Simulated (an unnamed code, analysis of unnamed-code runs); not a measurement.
# The vacancy V_Cl (site 2) in AlCl3 (C2/m) at charge +1, part 2 of 2

Wanted: the geometry of V_Cl (site 2) at charge +1 in AlCl3 (C2/m), and the states that it brings. We take a cell of 64 host atoms with 1 Cl taken out.

unnamed code; plane-wave PAW DFT, LDA; relaxation and single points of a defect supercell at fixed charge in a uniform background.

So far: The starting structure; Relaxation, LDA.

### 3. Levels and charges at this geometry

Level of this step: plane-wave PAW DFT, LDA; single point of a charged defect supercell on the structure relaxed with LDA (unnamed code).

This run also reports how far each state near the gap is spread.

The input, qp1.point/input.yaml:

```yaml
crystal:
  checkpoint: "../qp1.relax_smeared.run"
  host: checkpoint
total_charge: 1
basis:
  ecutwfc: 420
  xc_grid: 2
hamiltonian:
  xc: lda
kpoints:
  mp_grid: { grid: [1, 1, 1] }
scf:
  occupations: { method: fermi_dirac, width: 0.01 }
  max_iter: 60
output:
  forces: true
  eigenvalues: true
  charged_corrections:
    epsilon: [3.4, 3.4, 3.03]
    static_epsilon: [6.45, 6.46, 3.66]
    defect_position: [0.535326, 0.712609, 0.384394]
  eigenstates: { localisation: true }
  populations: true
  band_densities: [{ bands: [v1, v1] }, { bands: [c1, c1] }]
  write_density: true
  write_potential: true
  volumetric_format: npy
  elf: true
checkpoint:
  write: "../qp1.point.run"
  compress: false
  write_wavefunctions: false
  write_every: 100000
```

Launch:

```bash
$ dft run input.yaml --threads 4 --pin off --max-ram 7536MiB --backend cpu --events-out ev --progress --plain --runs-dir out
```

Numbers of over 12 decimals in the logs are rounded to 6 here.

The program printed:

```text
[...]
crystal.checkpoint: the structure is that of <dir>, a `relax` run, at its step 6: its result, under lda at a charge of 1 e; 63 atoms read, 0 with a starting moment; no density is read with it (checkpoint.read); crystal.structure_sha256 for this input is
[...]
Crystal: 63 atoms, lattice volume = 1344.280 Å³
Basis set: ecut = 420 eV, 26281 PW (Γ), exchange–correlation on 160×160×162 points (8 copies of the dense FFT grid, shifted against one another)
Bands: 251, of which v1, the nominal top of the filled ones, is band 188 counted from 1 (187 counted from 0)
Symmetry: 1 space group operations
[...]
k-points: 1
[...]
SCF iter   1: F=—  HF=-57378.531271 eV  |F-HF|=—  |Δ(HF+E_count)|=         —  Δρ=5.59e-3  dr2=3.51e-1  ethr=1.77e-3  ⟨swp⟩=8.0  Hψ=1171  notcnv=0  defer=46
[...]
SCF iter   8: F=-57378.424906 eV  HF=-57378.424906 eV  |F-HF|=8.00e-9  |Δ(HF+E_count)|=   1.42e-8  Δρ=8.64e-7  dr2=1.86e-8  ethr=2.66e-11  ⟨swp⟩=25.0  Hψ=2427  notcnv=0
SCF 1 converged in 8 iterations: F = -57378.424906 eV  dr2 = 1.86e-8
[...]
SCF converged after 8 iterations
Free energy (F): -57378.424906 eV
[...]
Internal energy: -57378.424906 eV  (E = F + TS)
E sigma→0 (E₀):  -57378.424906 eV
Fermi energy:    4.694268 eV
[...]
--- Forces (eV/Å), atoms counted from 1 ---
  atom   1  Al    -0.00072498     0.00826538    -0.00251407
  atom   2  Al    -0.00087564     0.00718417    -0.00284603
  atom   3  Cl     0.00006751    -0.00015064    -0.00109272
  [... 15 atoms left out ...]
  atom  19  Cl    -0.00053292    -0.00176755     0.00004440
  [... 3 atoms left out ...]
  atom  23  Cl     0.00309227     0.00194562     0.00184049
  atom  24  Cl    -0.00061044     0.00107178    -0.00026449
  atom  25  Al     0.00028662    -0.00245651     0.00171072
  [... 6 atoms left out ...]
  atom  32  Cl    -0.00005787    -0.00204184    -0.00118496
  [... 6 atoms left out ...]
  atom  39  Cl    -0.00133071     0.00120166     0.00112739
  [... 17 atoms left out ...]
  atom  57  Al     0.00062443     0.00246943     0.00180989
  [... 1 atom left out ...]
  atom  59  Cl     0.00340043     0.00348767    -0.00015996
  atom  60  Cl    -0.00402386    -0.00048492    -0.00235338
  [... 3 atoms left out ...]
  max |Σ_I F_I| component: 2.04e-5 eV/Å
[...]
F Makov-Payne    = n/a  (the rows are of the electrons' constant alone; dft place-levels tells what screens the charge)
[...]
--- Band table (eV) ---
[...]
--- Löwdin populations: 63 sites ---
  site symbol       q [e]
     0     Al      2.2413
     1     Al      2.2415
     2     Cl      7.1412
  [... 15 atoms left out ...]
    18     Cl      7.1637
  [... 3 atoms left out ...]
    22     Cl      7.1628
    23     Cl      7.1852
    24     Al      2.1626
  [... 6 atoms left out ...]
    31     Cl      7.1411
  [... 6 atoms left out ...]
    38     Cl      7.1402
  [... 17 atoms left out ...]
    56     Al      2.1627
  [... 1 atom left out ...]
    58     Cl      7.1496
    59     Cl      7.1473
  [... 3 atoms left out ...]
  spilling = 0.008811 (of n_electrons = 376.000000)
--- Band densities, each state counted as filled ---
  window                                       electrons  max residual (eV)  cut levels
  bands: [v1, v1]                               2.000000            7.5e-10           0
  bands: [c1, c1]                               2.000000             1.7e-4           0
```

Run time: 6 s. Hardware: 4 threads of Intel Xeon Platinum 8488C (Sapphire Rapids), shared host; peak memory 1.3 GiB; 21 s of CPU time.

In the SCF lines HF is the Harris–Foulkes energy and dr2 the Hartree energy of the density residual, in eV; the loop may stop once dr2 is under the threshold and the program's other checks hold. Hψ counts applications of the Hamiltonian.

From eigenstates.tsv, first k-point; energies on the run's zero. The participation number counts the atoms that a state is spread over, of 63; bands count from 0.

| spin | band | energy (eV) | occupation | participation | largest share on | share |
| --- | --- | --- | --- | --- | --- | --- |
| both | 182 | 2.260 | 2.00 | 22.2 | Cl8 | 0.08 |
| both | 183 | 2.395 | 2.00 | 25.8 | Cl8 | 0.05 |
| both | 184 | 2.402 | 2.00 | 25.5 | Cl52 | 0.05 |
| both | 185 | 2.433 | 2.00 | 19.8 | Cl20 | 0.09 |
| both | 186 | 2.435 | 2.00 | 20.8 | Cl4 | 0.08 |
| both | 187 | 2.515 | 2.00 | 25.3 | Cl62 | 0.06 |
| both | 188 | 6.874 | 0.00 | 11.0 | Al25 | 0.18 |
| both | 189 | 7.229 | 0.00 | 23.6 | Al9 | 0.10 |
| both | 190 | 7.265 | 0.00 | 15.4 | Al25 | 0.15 |
| both | 191 | 7.412 | 0.00 | 20.6 | Al41 | 0.14 |
| both | 192 | 7.562 | 0.00 | 27.3 | Al26 | 0.09 |

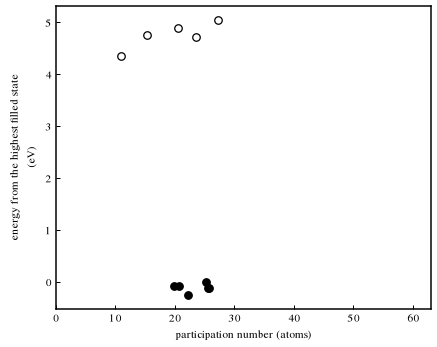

States next to the filling edge at the first k-point: energy against spread. Filled marks are occupied, open marks empty.

Under LDA at the zone centre alone, the highest filled state is spread over 25 of 63 atoms, and the lowest empty one, 4.36 eV above it, is spread over 11 of 63 atoms.

Valence electrons by atom (Löwdin), nearest atoms first, with the excess over far atoms of the same element, which can also hold differences between inequivalent host sites (the log counts sites from 0):

| atom | distance from the centre (Å) | electrons | excess |
| --- | --- | --- | --- |
| Al25 | 2.63 | 2.163 | -0.079 |
| Al57 | 2.64 | 2.163 | -0.079 |
| Cl32 | 2.85 | 7.141 | -0.035 |
| Cl3 | 3.12 | 7.141 | -0.034 |
| Cl39 | 3.15 | 7.140 | -0.035 |
| Cl19 | 3.24 | 7.164 | -0.012 |
| Cl23 | 3.24 | 7.163 | -0.013 |
| Cl60 | 3.29 | 7.147 | -0.028 |

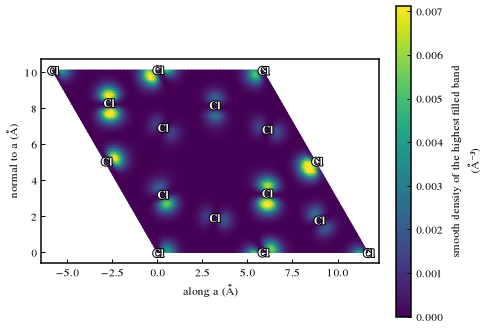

Smooth density of the highest filled band in the ab plane at fractional z = 0.384, through the centre, with atoms of Cl within 0.45 Å of it.

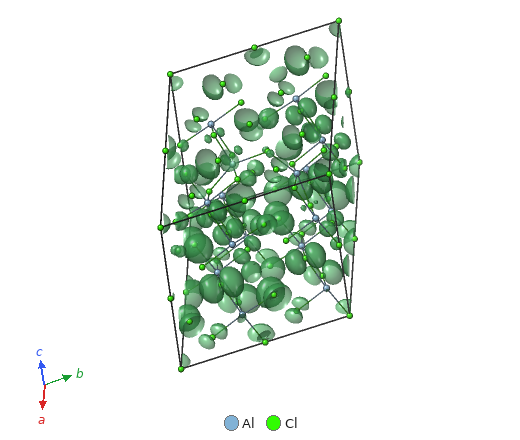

Surface of smooth density of the highest filled band = 0.0053 Å⁻³, which holds about 70 % of the integral of its size. Bonds to atoms that aren't drawn are left out.

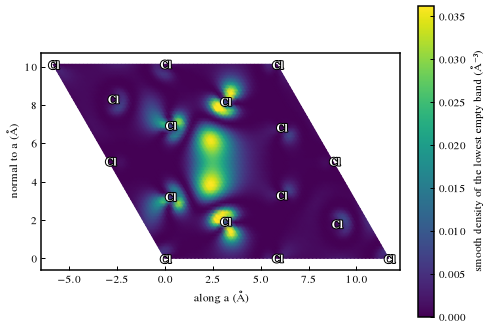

Smooth density of the lowest empty band in the ab plane at fractional z = 0.384, through the centre, with atoms of Cl within 0.45 Å of it.

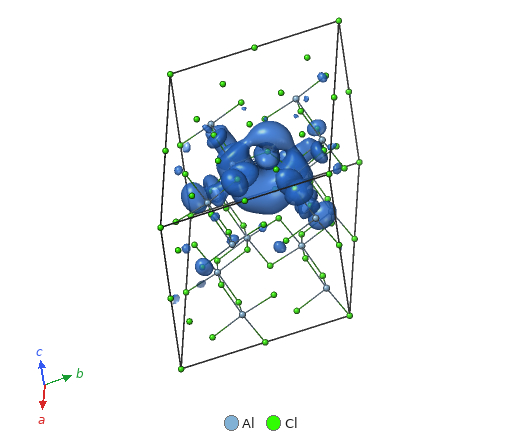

Surface of smooth density of the lowest empty band = 0.0047 Å⁻³, which holds about 70 % of the integral of its size. Bonds to atoms that aren't drawn are left out.

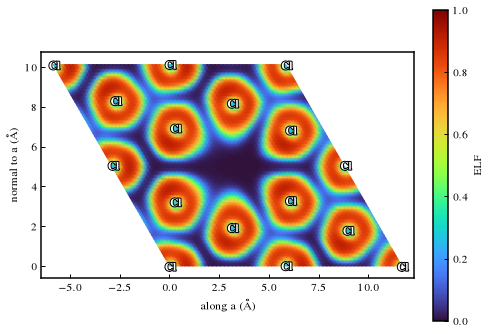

ELF in the ab plane at fractional z = 0.384, through the centre, with atoms of Cl within 0.45 Å of it. It is the smooth field of the valence electrons, not physical close to the nuclei.

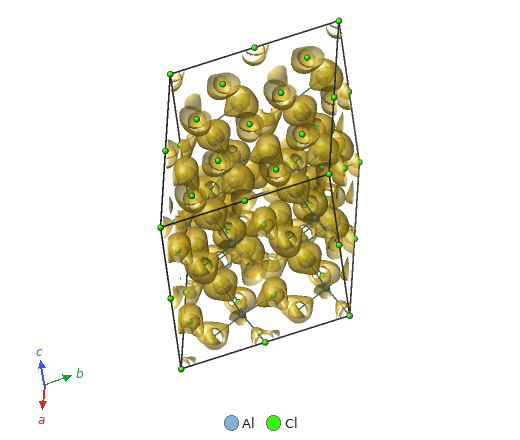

Surface of ELF = 0.83. Bonds to atoms that aren't drawn are left out.

From the caveats of place-levels on the LDA run of this state at the zone centre alone, each cut to its opening words:

- charge +1: it parts from the run at its places by a charge that spreads by about 2.5 Å along one vector (1.7 Å or more is wide), by its potential at epsilon [3.4, 3.4, [...]
- charge +1: its only k-point is the zone centre, where a defect's energies can be off by tenths of an eV or more

### 4. Summary of results

```yaml
charge: +1
total_moment: none, the run has no spin polarisation
energy_gained_in_the_first_finished_relaxation_of_this_state_as_set_up: 3.05 eV, from the randomly displaced start
largest_displacement_from_the_ideal_sites: 0.35 Å
atoms_nearest_to_the_centre: Al 2.63, Al 2.64, Cl 2.85, Cl 3.12, Cl 3.15, Cl 3.24, Cl 3.24, Cl 3.29 Å
highest_filled_state_at_the_first_k_point: spread over 25 of 63 atoms
lowest_empty_state_at_the_first_k_point: 4.36 eV above it, spread over 11 of 63 atoms
```

**Reading.** At charge +1 the cell relaxes by 3.05 eV from its start (a figure that depends in part on that start) in its first finished relaxation; after the last one (LDA) atoms stand up to 0.35 Å from the ideal sites; at the first k-point the highest filled state is spread over 25 of 63 atoms and the lowest empty one lies 4.36 eV above it. place-levels (LDA) holds charge +1 at 0 μB, and puts (+1/0) at 3.39 eV above the valence top, with a gap of 4.91 eV. The energy fell by 3.048 eV from the randomly displaced start; against the sites as typed, Al57 ends farthest off, by 0.35 Å, once the mean shift is taken out. Against a neutral run at the same places, place-levels reads the difference in charge as wide (2.49 Å where it is widest against the cell, wide from 1.68 Å); the carrier so read can be that of either run. Limits: sampling at the zone centre alone can move energies of charged and open-shell states by tenths of an eV or more in cells of this size; LDA makes the gap too small and tends to spread out bound carriers.

[Logs are printed without paths, hosts, clocks, repeated set-up lines and the standing remarks that a program may print on its own settings, such as how far it seeks lower states.]

[Hosts, paths, dates, database ids (printed as entryN), source tags and the programs' standing remarks are cut or masked in the printed files.]

[A defect's name tells the site on which it was built; relaxed atoms can leave that site.]

[For some hosts the program warned that the k-mesh of the response run may be too coarse for force constants and the static dielectric constant; such warnings are not shown here.]
